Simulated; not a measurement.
# TaSe₂: electron bands

A single layer of TaSe₂ with a hexagonal cell, 3.3 Å from its lowest to its highest nuclei; a = 3.460 Å in the plane. The plot shows bands taken from an r²SCAN calculation with spin–orbit coupling by the program (a plane-wave cutoff of 500 eV and 12 × 12 × 1 k-points). Zero is the Fermi level.

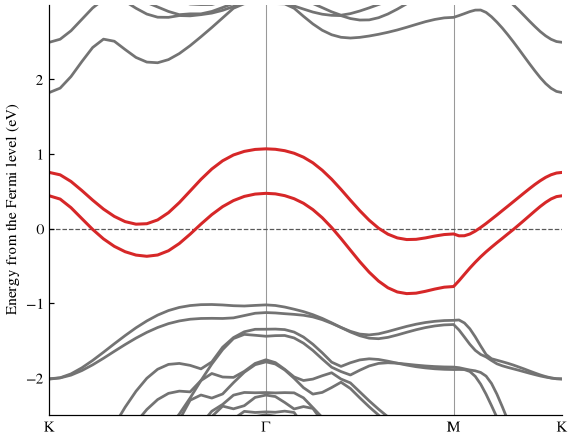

There is no gap: two bands pass through the Fermi level on the path. The lowest of them runs from −0.87 eV between M and Γ (about 25 % of the way from M) to 0.47 eV at Γ. Another, higher up, runs from −0.15 eV between M and Γ (about 25 % of the way from M) to 1.07 eV at Γ.

The run (SCF and bands, r2SCAN, spin-orbit, TaSe2, 3 atoms, k-mesh 12×12×1, cutoff 500 eV) took 6.4 min on 2 threads of Arm Neoverse V2, shared host.
